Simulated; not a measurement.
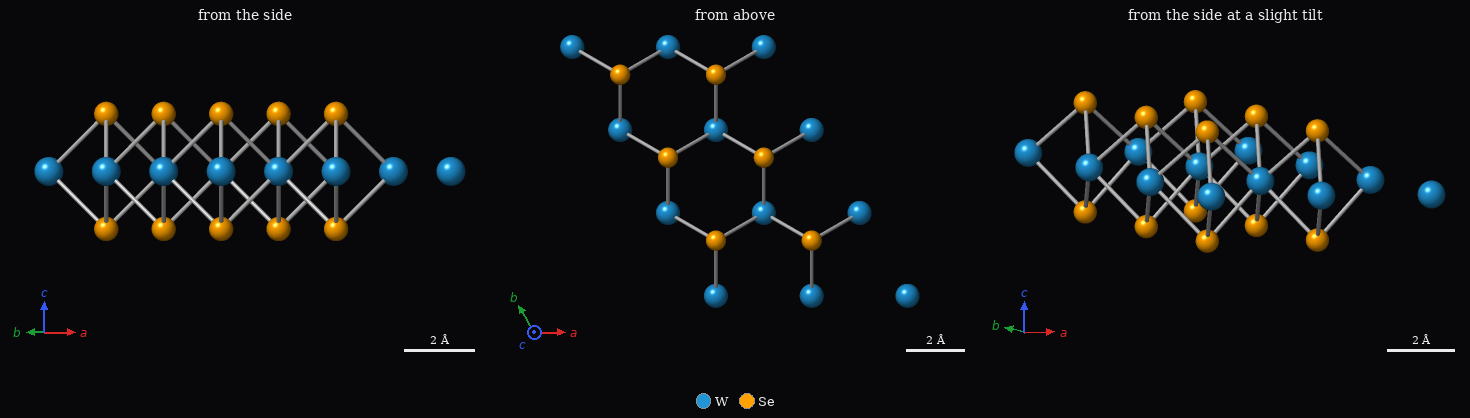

A ball-and-stick picture of a periodic sheet, seen from the side, from above and from the side at a slight tilt. The surface normal points up in side views; the vacuum is left out. 2×3 cells are drawn in the plane, with atoms at the edges repeated.

The cell holds 1 W, 2 Se.

Q: Which species face the vacuum on either side?

A: The top face ends in Se, the bottom face in Se. The two faces are alike.

Q: What is the thickness of the slab?

A: About 3.3 Å from the lowest to the highest atom.

Q: How are the atomic planes stacked?

A: Three planes: Se / W / Se.

Q: Describe the bonding.

A: W is coordinated by six Se in a trigonal prismatic arrangement at about 2.5 Å. Se is surrounded by three W in a trigonal pyramidal arrangement at about 2.5 Å. Not all metal-metal contacts are counted. The bonds build WSe2 layers parallel to the surface.

The initial geometry was a structure listed in the Materials Project. The cell was then strained or its atoms displaced on purpose. The atoms were relaxed in a fixed cell with DFT r2SCAN, scalar-relativistic, plane waves, PAW.

Cost: the r2SCAN relaxation behind this (3 atoms in its input) took 4.6 min of wall time on one thread of Intel Xeon at 2.5 GHz (Skylake/Cascade Lake), with a peak memory of 0.8 GiB. Command: `dft run input.yaml --threads 1 --pin off --max-ram 2560MiB --backend cpu --events-out ev --progress --plain --runs-dir out`. The host was shared, and the program was a development build.
